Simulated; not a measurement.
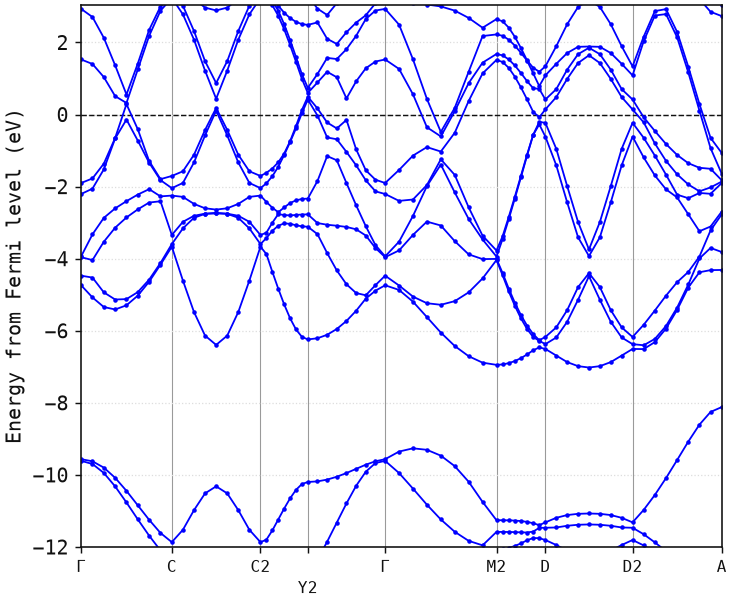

Band structure. Energies are counted from the Fermi level. The path runs straight from each named point to the next.

Structure: Te, space group C2/m, 3 atoms in the cell.

DFT, PBE, PAW with the program's default frozen-core files, scalar-relativistic, no spin polarisation, 10×10×10 k mesh.

Q: Does this material conduct, going by its bands?

A: A metal: 5 bands cross the Fermi level along this path.

Q: On which lines of the path do bands cross the Fermi level?

A: Bands cross the Fermi level on Γ–C, C–C2, C2–Y2, Y2–Γ, Γ–M2, M2–D and D2–A, and not on D–D2.

The atoms aren't at rest in this cell (largest force 0.5 eV/Å), so the relaxed material can differ. The cell is at 9 GPa in this functional.

Timing: the run behind this (3 atoms in its input) took 46 s of wall time on one thread (processor not recorded). The program was a development build.
